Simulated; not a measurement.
# CH₆FPSi: one molecule under many settings

How do the results and run time of CH₆FPSi respond when the settings are drawn wide?

Computed with an electronic-structure code, Gaussian basis. Level: the settings change from run to run.

## (1) The relaxed structure

The geometry comes from an earlier relaxation with PBE0-D4 in a triple-zeta def2 set; it is a stationary point, not always the lowest conformer.

SMILES `C[SiH](F)P`, 10 atoms, charge 0, spin multiplicity 1.

Atoms are counted from 1 here; the program's logs count them from 0.

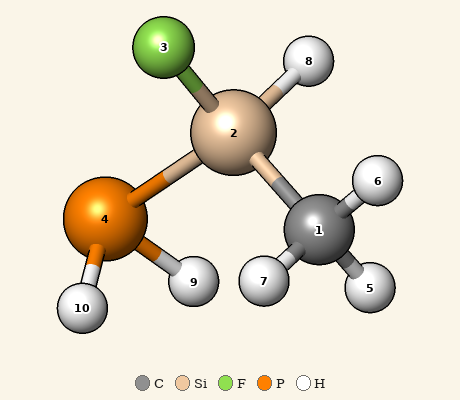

The geometry (carbon grey, silicon light orange, fluorine green, phosphorus orange, hydrogen white); atoms are numbered from 1 in the order of the file.

## (2) CCSD(T)/def2-SVPD

Options: correlated electrons set to all, high accuracy, the search for lower states set to off.

Contents of in.yaml:

```yaml
crystal:
  periodic: [false, false, false]
  atoms:
    - {symbol: C, position_ang: [0.050416, 1.335217, 0.093188]}
    - {symbol: Si, position_ang: [-0.313299, -0.390799, 0.671220]}
    - {symbol: F, position_ang: [0.460167, -0.621425, 2.060367]}
    - {symbol: P, position_ang: [0.328134, -2.033406, -0.725855]}
    - {symbol: H, position_ang: [-0.481058, 1.542046, -0.839151]}
    - {symbol: H, position_ang: [-0.270175, 2.065896, 0.840370]}
    - {symbol: H, position_ang: [1.119366, 1.470070, -0.086244]}
    - {symbol: H, position_ang: [-1.765125, -0.571251, 0.936387]}
    - {symbol: H, position_ang: [-0.513006, -1.524587, -1.754727]}
    - {symbol: H, position_ang: [1.467680, -1.322961, -1.192755]}
basis:
  gaussian: {orbitals: def2-SVPD}
hamiltonian: {xc: {name: HF}}
correlation: {method: ccsd_t, electrons: all}
accuracy: high
scf: {lower_state_search: off}
```

Command:

```console
$ dft run in.yaml --threads 2 --pin off --events-out ev --progress --plain --max-ram 4352MiB
```

Standard output:

```text
Functional definition: HF
  name "HF"
  cite "Fock, Z. Phys. 61, 126 (1930) doi:10.1007/BF01340294"
  parent pbe
  exchange = exact_x
  correlation = 0
these checks for a lower state are left out or cut short: stability, starts, cluster_reference, orbital_swaps, neighbouring_geometries, increment
2754 factors; integrals over basis functions are off by at most 3.6e-9 eV
mean field evaluation 1: about -20956.9484 eV, gradient 3.2e1 eV
mean field evaluation 2: about -20956.9557 eV, gradient 3.2e1 eV
mean field evaluation 4: about -20959.5350 eV, gradient 3.4e0 eV
mean field evaluation 8: about -20959.5846 eV, gradient 3.0e-4 eV
mean field -20959.58462744 eV, -770.2505281418 hartree, gradient 1.2e-8 eV, S^2 0.000000; 0 other end points of the search recorded, 0 dependent functions left out
reference -20959.58462744 eV, -770.2505281418 hartree; 25, 25 occupied and 114, 114 virtual orbitals, 2754 factors
second order -16.59993929 eV of doubles, -0.00000000 eV of singles
cycle   1  -17.43324549 eV  change   -8.3e-1 eV  update   1.0e-1
cycle   2  -17.88729512 eV  change   -4.5e-1 eV  update   3.0e-2
cycle   3  -17.99381679 eV  change   -1.1e-1 eV  update   1.5e-2
cycle   4  -17.99115471 eV  change    2.7e-3 eV  update   3.3e-3
cycle   5  -17.98905184 eV  change    2.1e-3 eV  update   1.2e-3
cycle   6  -17.98888235 eV  change    1.7e-4 eV  update   4.1e-4
cycle   7  -17.98877794 eV  change    1.0e-4 eV  update   1.5e-4
cycle   8  -17.98874906 eV  change    2.9e-5 eV  update   5.2e-5
cycle   9  -17.98876094 eV  change   -1.2e-5 eV  update   2.0e-5
cycle  10  -17.98876314 eV  change   -2.2e-6 eV  update   6.5e-6
cycle  11  -17.98876093 eV  change    2.2e-6 eV  update   2.3e-6
cycle  12  -17.98876180 eV  change   -8.7e-7 eV  update   9.0e-7
cycle  13  -17.98876254 eV  change   -7.4e-7 eV  update   3.3e-7
cycle  14  -17.98876286 eV  change   -3.2e-7 eV  update   1.4e-7
cycle  15  -17.98876302 eV  change   -1.6e-7 eV  update   6.6e-8
cycle  16  -17.98876304 eV  change   -2.2e-8 eV  update   3.7e-8
cycle  17  -17.98876305 eV  change   -2.2e-9 eV  update   2.7e-8
cycle  18  -17.98876331 eV  change   -2.6e-7 eV  update   1.3e-7
cycle  19  -17.98876331 eV  change  -5.8e-10 eV  update   2.7e-8
cycle  20  -17.98876331 eV  change   -2.5e-9 eV  update   8.1e-9
cycle  21  -17.98876331 eV  change    1.9e-9 eV  update   2.9e-9
perturbative correction -0.52103688 eV, -0.0191477521 hartree
Total energy: -20978.09442763 eV, -770.9307507523 hartree
Checks for a lower state left out: stability, starts, cluster_reference, orbital_swaps, neighbouring_geometries, increment
```

It took 4.6 min on 2 threads of Arm Neoverse V1, shared host; peak memory 2.5 GiB.

T1 0.009.

## (3) LC-wPBE/aug-cc-pVDZ

Options: atoms shaken by 0.08 Å, density fitting with cc-pVTZ-jkfit, high accuracy, the search for lower states set to off.

Contents of in.yaml:

```yaml
crystal:
  periodic: [false, false, false]
  atoms:
    - {symbol: C, position_ang: [0.079992, 1.315215, 0.102163]}
    - {symbol: Si, position_ang: [-0.256257, -0.505169, 0.630965]}
    - {symbol: F, position_ang: [0.368489, -0.487803, 2.103481]}
    - {symbol: P, position_ang: [0.395991, -2.044142, -0.648990]}
    - {symbol: H, position_ang: [-0.645371, 1.558961, -0.872446]}
    - {symbol: H, position_ang: [-0.287035, 2.055828, 0.906420]}
    - {symbol: H, position_ang: [1.026341, 1.565633, -0.076894]}
    - {symbol: H, position_ang: [-1.778664, -0.468624, 0.912657]}
    - {symbol: H, position_ang: [-0.517540, -1.667122, -1.698850]}
    - {symbol: H, position_ang: [1.398474, -1.293603, -1.224130]}
basis:
  gaussian: {orbitals: aug-cc-pVDZ, fitting: {mean_field: cc-pVTZ-jkfit}}
hamiltonian: {xc: {name: LC-wPBE}}
accuracy: high
scf: {lower_state_search: off}
output: {forces: true}
```

Launched as before.

Standard output:

```text
Functional definition: LC-wPBE
  name "LC-wPBE"
  cite "Vydrov & Scuseria, J. Chem. Phys. 125, 234109 (2006) doi:10.1063/1.2409292"
  cite "Heyd & Scuseria, J. Chem. Phys. 120, 7274 (2004) doi:10.1063/1.1668634"
  cite "Ernzerhof & Perdew, J. Chem. Phys. 109, 3313 (1998) doi:10.1063/1.476928"
  cite "Perdew, Burke & Ernzerhof, Phys. Rev. Lett. 77, 3865 (1996) doi:10.1103/PhysRevLett.77.3865"
  parent pbe
  parameter omega = 0.4/bohr
  exchange = pbe_x_sr(omega) + exact_x_lr(omega)
  correlation = pbe_c
these checks for a lower state are left out or cut short: stability, starts, cluster_reference, orbital_swaps, neighbouring_geometries, increment
580 factors; integrals over basis functions are off by at most 2.3e-1 eV
580 factors; integrals over basis functions are off by at most 1.1e-2 eV
mean field evaluation 1: about -21007.5254 eV, gradient 4.5e1 eV
mean field evaluation 2: about -21009.0122 eV, gradient 4.1e1 eV
mean field evaluation 4: about -21012.0138 eV, gradient 2.0e0 eV
mean field evaluation 8: about -21012.0330 eV, gradient 8.1e-2 eV
mean field evaluation 16: about -21012.0331 eV, gradient 2.1e-5 eV
mean field -21012.03305683 eV, -772.1779723708 hartree, gradient 4.2e-8 eV, S^2 0.000000; 0 other end points of the search recorded, 0 dependent functions left out
the calculation of the forces begins
reference -21012.03305683 eV, -772.1779723708 hartree; 25, 25 occupied and 129, 129 virtual orbitals, 580 factors
Total energy: -21012.03305683 eV, -772.1779723708 hartree
Atom 0 at     0.079992     1.315215     0.102163 Å, force    -6.928604    -0.108532    -0.526117 eV/Å
Atom 1 at    -0.256257    -0.505169     0.630965 Å, force    -2.651348     4.193194     0.074556 eV/Å
Atom 2 at     0.368489    -0.487803     2.103481 Å, force     1.101704    -0.754691     1.796404 eV/Å
Atom 3 at     0.395991    -2.044142    -0.648990 Å, force    -0.199461    -2.345154    -1.272392 eV/Å
Atom 4 at    -0.645371     1.558961    -0.872446 Å, force     2.107860    -0.593486     2.375613 eV/Å
Atom 5 at    -0.287035     2.055828     0.906420 Å, force     0.336118    -1.323274    -0.954611 eV/Å
Atom 6 at     1.026341     1.565633    -0.076894 Å, force     4.446203     1.004352    -1.202643 eV/Å
Atom 7 at    -1.778664    -0.468624     0.912657 Å, force     0.778513    -0.561073    -0.398770 eV/Å
Atom 8 at    -0.517540    -1.667122    -1.698850 Å, force     0.013949    -0.091312     0.420185 eV/Å
Atom 9 at     1.398474    -1.293603    -1.224130 Å, force     0.995066     0.579975    -0.312224 eV/Å
Dipole moment:     0.004183     0.085761    -0.434672 e Å
Checks for a lower state left out: stability, starts, cluster_reference, orbital_swaps, neighbouring_geometries, increment
```

It took 5.5 s on 2 threads of Arm Neoverse V1, shared host; peak memory 0.27 GiB.

Largest force 6.949 eV/Å, dipole 2.13 D.

## (4) r2SCAN0/aug-cc-pVDZ

Options: D4 dispersion.

Contents of in.yaml:

```yaml
crystal:
  periodic: [false, false, false]
  atoms:
    - {symbol: C, position_ang: [0.050416, 1.335217, 0.093188]}
    - {symbol: Si, position_ang: [-0.313299, -0.390799, 0.671220]}
    - {symbol: F, position_ang: [0.460167, -0.621425, 2.060367]}
    - {symbol: P, position_ang: [0.328134, -2.033406, -0.725855]}
    - {symbol: H, position_ang: [-0.481058, 1.542046, -0.839151]}
    - {symbol: H, position_ang: [-0.270175, 2.065896, 0.840370]}
    - {symbol: H, position_ang: [1.119366, 1.470070, -0.086244]}
    - {symbol: H, position_ang: [-1.765125, -0.571251, 0.936387]}
    - {symbol: H, position_ang: [-0.513006, -1.524587, -1.754727]}
    - {symbol: H, position_ang: [1.467680, -1.322961, -1.192755]}
basis:
  gaussian: {orbitals: aug-cc-pVDZ}
hamiltonian: {xc: {name: r2SCAN0}, dispersion: d4}
```

Same command.

Standard output:

```text
Functional definition: r2SCAN0
  name "r2SCAN0"
  cite "Bursch, Neugebauer, Ehlert & Grimme, J. Chem. Phys. 156, 134105 (2022) doi:10.1063/5.0086040"
  cite "Furness, Kaplan, Ning, Perdew & Sun, J. Phys. Chem. Lett. 11, 8208 (2020) doi:10.1021/acs.jpclett.0c02405"
  cite "Furness, Kaplan, Ning, Perdew & Sun, J. Phys. Chem. Lett. 11, 9248 (2020) doi:10.1021/acs.jpclett.0c03077"
  parent r2scan
  parameter a = 0.25
  parameter k0 = 0.174
  parameter k1 = 0.065
  parameter a1 = 4.9479
  exchange = (1 - a)*r2scan_x(k0 = k0, k1 = k1, a1 = a1) + a*exact_x
  correlation = r2scan_c
1503 factors; their error is unknown
mean field evaluation 1: about -21010.3663 eV, gradient 5.3e1 eV
mean field evaluation 2: about -21009.2530 eV, gradient 5.7e1 eV
mean field evaluation 4: about -21016.4843 eV, gradient 2.5e0 eV
mean field evaluation 8: about -21016.6186 eV, gradient 3.1e-2 eV
mean field -21016.61860612 eV, -772.3464881993 hartree, gradient 2.4e-5 eV, S^2 0.000000; 0 other end points of the search recorded, 0 dependent functions left out
reference -21016.61862817 eV, -772.3464890093 hartree; 25, 25 occupied and 129, 129 virtual orbitals, 1503 factors
Total energy: -21016.67882534 eV, -772.3487012146 hartree
```

Run time: 6.5 s. Hardware: 2 threads of Arm Neoverse V1, shared host; peak memory 0.33 GiB.

## (5) r2SCAN50/pcseg-2

Set apart from the defaults: D3(BJ) dispersion, relativity set to none.

in.yaml, as its differences from that of step 4:

```diff
@@ -14,3 +14,3 @@
 basis:
-  gaussian: {orbitals: aug-cc-pVDZ}
-hamiltonian: {xc: {name: r2SCAN0}, dispersion: d4}
+  gaussian: {orbitals: pcseg-2}
+hamiltonian: {xc: {name: r2SCAN50}, dispersion: d3bj, pseudopotentials: {relativity: none}}
```

Launched as before.

Standard output:

```text
Warning: the engine holds no damping parameters fitted to this dispersion correction and functional, so the run takes those fitted to r2scan50 beside the three-body term, which d3bj leaves out (hamiltonian.dispersion, under Limitations)
Functional definition: r2SCAN50
  name "r2SCAN50"
  cite "Bursch, Neugebauer, Ehlert & Grimme, J. Chem. Phys. 156, 134105 (2022) doi:10.1063/5.0086040"
  cite "Furness, Kaplan, Ning, Perdew & Sun, J. Phys. Chem. Lett. 11, 8208 (2020) doi:10.1021/acs.jpclett.0c02405"
  cite "Furness, Kaplan, Ning, Perdew & Sun, J. Phys. Chem. Lett. 11, 9248 (2020) doi:10.1021/acs.jpclett.0c03077"
  parent r2scan
  parameter a = 0.5
  parameter k0 = 0.174
  parameter k1 = 0.065
  parameter a1 = 4.9479
  exchange = (1 - a)*r2scan_x(k0 = k0, k1 = k1, a1 = a1) + a*exact_x
  correlation = r2scan_c
1279 factors; their error is unknown
mean field evaluation 1: about -21013.6894 eV, gradient 4.6e1 eV
mean field evaluation 2: about -21014.9168 eV, gradient 4.0e1 eV
mean field evaluation 4: about -21017.9219 eV, gradient 1.6e0 eV
mean field evaluation 8: about -21017.9276 eV, gradient 6.1e-2 eV
mean field evaluation 16: about -21018.1110 eV, gradient 2.6e-5 eV
mean field -21018.11100675 eV, -772.4013329108 hartree, gradient 2.6e-5 eV, S^2 0.000000; 0 other end points of the search recorded, 0 dependent functions left out
reference -21018.11101617 eV, -772.4013332571 hartree; 25, 25 occupied and 187, 187 virtual orbitals, 1279 factors
Total energy: -21018.19138389 eV, -772.4042867162 hartree
```

Wall time 6.5 s (2 threads of Arm Neoverse V1, shared host); peak memory 0.39 GiB.

## (6) B2GP-PLYP/aug-cc-pVTZ

This run has a grid of angular degree 23.

in.yaml, as its differences from that of step 5:

```diff
@@ -14,3 +14,3 @@
 basis:
-  gaussian: {orbitals: pcseg-2}
-hamiltonian: {xc: {name: r2SCAN50}, dispersion: d3bj, pseudopotentials: {relativity: none}}
+  gaussian: {orbitals: aug-cc-pVTZ, final_grid: {core_spheres: 8, valence_spheres: 7, degree: 23}}
+hamiltonian: {xc: {name: B2GP-PLYP}}
```

Launched as before.

Standard output:

```text
Functional definition: B2GP-PLYP
  name "B2GP-PLYP"
  cite "Karton, Tarnopolsky, Lamère, Schatz & Martin, J. Phys. Chem. A 112, 12868 (2008) doi:10.1021/jp801805p"
  cite "Becke, Phys. Rev. A 38, 3098 (1988) doi:10.1103/PhysRevA.38.3098"
  cite "Lee, Yang & Parr, Phys. Rev. B 37, 785 (1988) doi:10.1103/PhysRevB.37.785"
  parameter a = 0.65
  parameter c = 0.36
  exchange = (1 - a)*b88_x + a*exact_x
  correlation = (1 - c)*lyp_c + c*(mp2_os + mp2_ss)
1860 factors; integrals over basis functions are off by at most 1.3e-3 eV
mean field evaluation 1: about -20998.1338 eV, gradient 4.5e1 eV
mean field evaluation 2: about -20998.2411 eV, gradient 4.6e1 eV
mean field evaluation 4: about -21002.4376 eV, gradient 4.0e0 eV
mean field evaluation 8: about -21002.4733 eV, gradient 3.0e-1 eV
mean field evaluation 16: about -21002.4736 eV, gradient 5.4e-5 eV
mean field -21002.47361975 eV, -771.8266695379 hartree, gradient 3.8e-6 eV, S^2 0.000000; 0 other end points of the search recorded, 0 dependent functions left out
12 core orbitals not correlated: weight in the atoms' cores, before any rotation towards them, 1.000 or more for the frozen orbitals, at most 0.000 for the correlated occupied ones
reference -21002.47376816 eV, -771.8266749919 hartree; 13, 13 occupied and 305, 305 virtual orbitals, 1860 factors
second order -22.66122120 eV of doubles, -0.00000000 eV of singles
Total energy: -21010.63180779 eV, -772.1264774186 hartree
```

It took 17 s on 2 threads of Arm Neoverse V1, shared host; peak memory 1.3 GiB.

## (7) MP2/6-31++G**

Options: high accuracy.

in.yaml, as its differences from that of step 6:

```diff
@@ -14,3 +14,5 @@
 basis:
-  gaussian: {orbitals: aug-cc-pVTZ, final_grid: {core_spheres: 8, valence_spheres: 7, degree: 23}}
-hamiltonian: {xc: {name: B2GP-PLYP}}
+  gaussian: {orbitals: "6-31++G**"}
+hamiltonian: {xc: {name: HF}}
+correlation: {method: mp2}
+accuracy: high
```

The command is unchanged.

Standard output:

```text
Functional definition: HF
  name "HF"
  cite "Fock, Z. Phys. 61, 126 (1930) doi:10.1007/BF01340294"
  parent pbe
  exchange = exact_x
  correlation = 0
2567 factors; integrals over basis functions are off by at most 4.1e-9 eV
mean field evaluation 1: about -20963.7300 eV, gradient 3.6e1 eV
mean field evaluation 2: about -20963.7899 eV, gradient 3.6e1 eV
mean field evaluation 4: about -20967.0348 eV, gradient 3.5e0 eV
mean field evaluation 8: about -20967.0893 eV, gradient 2.8e-4 eV
mean field -20967.08925400 eV, -770.5263180809 hartree, gradient 2.0e-8 eV, S^2 0.000000; 0 other end points of the search recorded, 0 dependent functions left out
12 core orbitals not correlated: weight in the atoms' cores, before any rotation towards them, 1.000 or more for the frozen orbitals, at most 0.000 for the correlated occupied ones
reference -20967.08925400 eV, -770.5263180809 hartree; 13, 13 occupied and 95, 95 virtual orbitals, 2567 factors
second order -14.58386161 eV of doubles, -0.00000000 eV of singles
Total energy: -20981.67311561 eV, -771.0622651098 hartree
```

Run time: 3.8 s. Hardware: 2 threads of Arm Neoverse V1, shared host; peak memory 0.44 GiB.

## (8) RPBE/def2-TZVP

This run has atoms shaken by 0.15 Å, D3(BJ) with three-body dispersion, the search for lower states set to off.

Contents of in.yaml:

```yaml
crystal:
  periodic: [false, false, false]
  atoms:
    - {symbol: C, position_ang: [0.274420, 1.297630, 0.036908]}
    - {symbol: Si, position_ang: [-0.331834, -0.554181, 0.991247]}
    - {symbol: F, position_ang: [0.462400, -0.710593, 2.070390]}
    - {symbol: P, position_ang: [0.438879, -2.180613, -0.814622]}
    - {symbol: H, position_ang: [-0.390191, 1.206802, -0.842393]}
    - {symbol: H, position_ang: [-0.344996, 2.097727, 0.849362]}
    - {symbol: H, position_ang: [0.953135, 1.554665, -0.143224]}
    - {symbol: H, position_ang: [-1.753228, -0.632265, 0.992906]}
    - {symbol: H, position_ang: [-0.553694, -1.403177, -1.917010]}
    - {symbol: H, position_ang: [1.607571, -1.403128, -1.036568]}
basis:
  gaussian: {orbitals: def2-TZVP}
hamiltonian: {xc: {name: RPBE}, dispersion: d3bjatm}
scf: {lower_state_search: off}
output: {forces: true}
```

Same command.

Standard output:

```text
Functional definition: RPBE
  name "RPBE"
  cite "Hammer, Hansen & Nørskov, Phys. Rev. B 59, 7413 (1999) doi:10.1103/PhysRevB.59.7413"
  cite "Perdew, Burke & Ernzerhof, Phys. Rev. Lett. 77, 3865 (1996) doi:10.1103/PhysRevLett.77.3865"
  parameter kappa = 0.804
  parameter beta = 0.06672455060314922
  exchange = rpbe_x(kappa = kappa, mu = beta*pi^2/3)
  correlation = pbe_c(beta = beta)
these checks for a lower state are left out or cut short: stability, starts, cluster_reference, orbital_swaps, neighbouring_geometries, increment
1122 factors; their error is unknown
mean field evaluation 1: about -20997.5780 eV, gradient 8.2e1 eV
mean field evaluation 2: about -20966.1933 eV, gradient 1.2e2 eV
mean field evaluation 4: about -21012.0966 eV, gradient 8.7e0 eV
mean field evaluation 8: about -21012.3436 eV, gradient 3.8e-2 eV
mean field evaluation 16: about -21012.3305 eV, gradient 2.5e-3 eV
mean field -21012.33054516 eV, -772.1889048654 hartree, gradient 6.7e-6 eV, S^2 0.000000; 0 other end points of the search recorded, 0 dependent functions left out
the calculation of the forces begins
reference -21012.33058900 eV, -772.1889064767 hartree; 25, 25 occupied and 147, 147 virtual orbitals, 1122 factors
Total energy: -21013.52840414 eV, -772.2329253711 hartree
Atom 0 at     0.274420     1.297630     0.036908 Å, force   -35.590197   -11.760881    11.122460 eV/Å
Atom 1 at    -0.331834    -0.554181     0.991247 Å, force    -6.297818     3.506292   -18.721100 eV/Å
Atom 2 at     0.462400    -0.710593     2.070390 Å, force    10.079485    -2.495496    15.457673 eV/Å
Atom 3 at     0.438879    -2.180613    -0.814622 Å, force    -2.440471     1.483124    -0.155324 eV/Å
Atom 4 at    -0.390191     1.206802    -0.842393 Å, force     0.107834     0.310477     0.151019 eV/Å
Atom 5 at    -0.344996     2.097727     0.849362 Å, force     1.702278    -1.697966    -2.246303 eV/Å
Atom 6 at     0.953135     1.554665    -0.143224 Å, force    32.082352    11.315912    -7.776762 eV/Å
Atom 7 at    -1.753228    -0.632265     0.992906 Å, force    -1.379062     0.011615     0.595824 eV/Å
Atom 8 at    -0.553694    -1.403177    -1.917010 Å, force     1.722670    -1.030672     1.737761 eV/Å
Atom 9 at     1.607571    -1.403128    -1.036568 Å, force     0.012929     0.357594    -0.165250 eV/Å
Dipole moment:    -0.140707     0.187699     0.292695 e Å
Checks for a lower state left out: stability, starts, cluster_reference, orbital_swaps, neighbouring_geometries, increment
```

It took 1.9 s on 2 threads of Arm Neoverse V1, shared host.

Largest force 39.098 eV/Å, dipole 1.80 D.

(Continued in part 2 of 2.)
